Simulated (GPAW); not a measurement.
# The band structure of ZrO₂

ZrO₂ in the cubic space group Fm3̄m, a = 5.070 Å. The bands below were taken from an LDA calculation by GPAW (a plane-wave cutoff of 500 eV and 10 × 10 × 10 k-points). Zero is the top of the valence band.

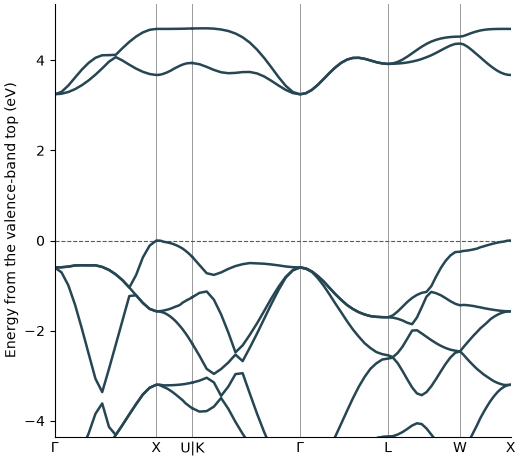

**Where on the path is the highest filled state?** At X.

**Where is the bottom of the conduction band?** At Γ.

**Is the gap on this path direct, and how large is it?** Indirect, 3.25 eV; the smallest vertical gap is 3.67 eV.

Gaps from LDA tend to fall short of measured ones, often by a third or more. Pure ZrO₂ takes this form only at high temperature.

Run time: 38 s on 2 MPI ranks of Arm Neoverse V1, shared host (GPAW, SCF and bands, LDA, ZrO2, 3 atoms, k-mesh 10×10×10, cutoff 500 eV, dense mesh 14×14×14).
